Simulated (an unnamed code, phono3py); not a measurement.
The system is NaCl, space group Fm-3m.

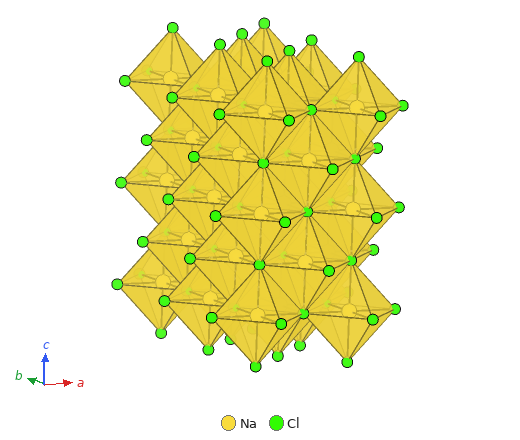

The structure (sodium yellow, chlorine green). 1×2×2 conventional cells are drawn. Some periodic images of atoms are drawn too.

```cif
data_structure
_symmetry_space_group_name_H-M 'P 1'
_symmetry_Int_Tables_number 1
_cell_length_a 3.8640
_cell_length_b 3.8640
_cell_length_c 3.8640
_cell_angle_alpha 60.000
_cell_angle_beta 60.000
_cell_angle_gamma 60.000
_cell_volume 40.79
loop_
_atom_site_label
_atom_site_type_symbol
_atom_site_fract_x
_atom_site_fract_y
_atom_site_fract_z
_atom_site_occupancy
Na1 Na 0.00000 0.00000 0.00000 1
Cl2 Cl 0.50000 0.50000 0.50000 1
```

Level of theory: DFT LDA, scalar-relativistic, plane waves, PAW; PAW set soft_1, in the unnamed code. Run with cutoff 420 eV, 8×8×8 k-mesh, fixed occupations, search for lower states off, third order supercell 2×2×2, pair cutoff 2.882 Å, distances inside cutoff 1, atoms in the supercell 16, q-mesh of the transport sums 11×11×11, isotopes natural, dipole term asked on, 4×4×4 q-mesh, PAW set soft 1. The conductivities include the coherence part between close branches; the shares for grains, isotopes, branches and paths are of the relaxation-time populations alone. Cubic couplings among atoms farther apart than the pair cutoff are dropped, and neither the cutoff nor the q-mesh was shown to be converged here.

Phonopy on the run's constants, 17x17x17 mesh, Gaussian sigma 2.1 cm⁻¹.

The database entry behind the starting cell differs from later determinations by our own check (an axis about 0.4 % short against later determinations), so it need not match the best structure at ambient conditions.

**Question.** Give the modes against wavenumber at this level of theory.

The top quarter of the spectrum is 70 % motion of Na, the lightest element. The most distinct maxima of the modes (Cl) lie at 128, 151 and 197 cm⁻¹, the highest at 128 cm⁻¹.

The modes has structure finer than the step of the table below, so its rows give means over 25 cm⁻¹, whole bins alone (the curve runs from -10 to 287 cm⁻¹). Peaks (cm⁻¹: height): Cl 128.2: 0.0366, 150.6: 0.0243, 197.3: 0.0299; Na 111.4: 0.0135, 152.5: 0.0238, 197.3: 0.0457.

Modes against wavenumber; means over each step; values in 1/cm⁻¹/cell:

| wavenumber (cm⁻¹) | Cl | Na |
| --- | --- | --- |
| 25 | 7.0e-4 | 4.5e-4 |
| 50 | 0.00292 | 0.00187 |
| 75 | 0.00963 | 0.00648 |
| 100 | 0.0182 | 0.0116 |
| 125 | 0.0263 | 0.0116 |
| 150 | 0.0178 | 0.0142 |
| 175 | 0.0175 | 0.0241 |
| 200 | 0.0221 | 0.0356 |
| 225 | 0.00260 | 0.00968 |
| 250 | 0.00195 | 0.00398 |

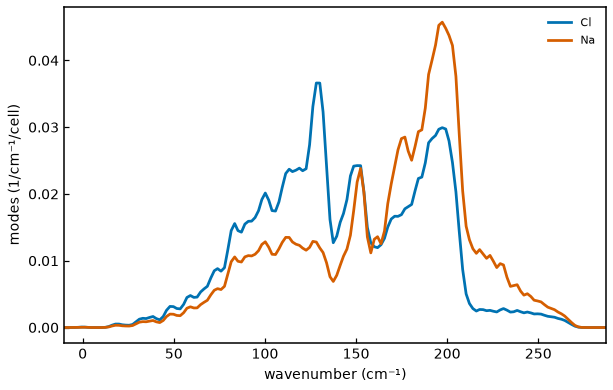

Modes, plotted against wavenumber.

Measured cost of this study's runs, whether or not they are used above (LDA, NaCl), all on 8 threads of Arm Neoverse V2, shared host:

| program | run | atoms | k-mesh | cutoff | q-mesh | supercell | third-order supercell | dense mesh | runs | wall time |
| --- | --- | --- | --- | --- | --- | --- | --- | --- | --- | --- |
| unnamed code | SCF | 2 | 6×6×6 | 420 eV | – | – | – | – | 1 | 0.78 s |
| unnamed code | cell relaxation | 2 | 8×8×8 to 9×9×9 | 420 eV | – | – | – | – | 3 | 0.58 to 1.3 s each |
| unnamed code | finite-displacement phonons and thermal conductivity (altered settings) | 2 in the unit cell | 8×8×8 | 420 eV | 4×4×4 | – | 2×2×2 | 11×11×11 | 1 | 3.2 min |
| unnamed code | finite-displacement phonons and thermal conductivity | 2 in the unit cell | 6×6×6 | 420 eV | 6×6×6 | – | 3×3×3 | 19×19×19 | 1 | 16 min |
| phono3py | three-phonon scattering from given force constants | 2 in the unit cell | – | – | – | 6×6×6 | 3×3×3 | 13×13×13 to 29×29×29 | 14 | 2.8 s to 4 min each |
| phono3py | three-phonon scattering from given force constants (altered settings) | 2 in the unit cell | – | – | – | 6×6×6 | 3×3×3 | various | 6 | 2.8 to 18 s each |

[Logs are printed without paths, hosts, clocks, repeated set-up lines and the standing remarks that a program may print on its own settings, such as how far it seeks lower states.]

[Hosts, paths, dates, database ids (printed as entryN), source tags and the programs' standing remarks are cut or masked in the printed files.]

[A step with changed settings may run another functional than the one named; its input shows which.]
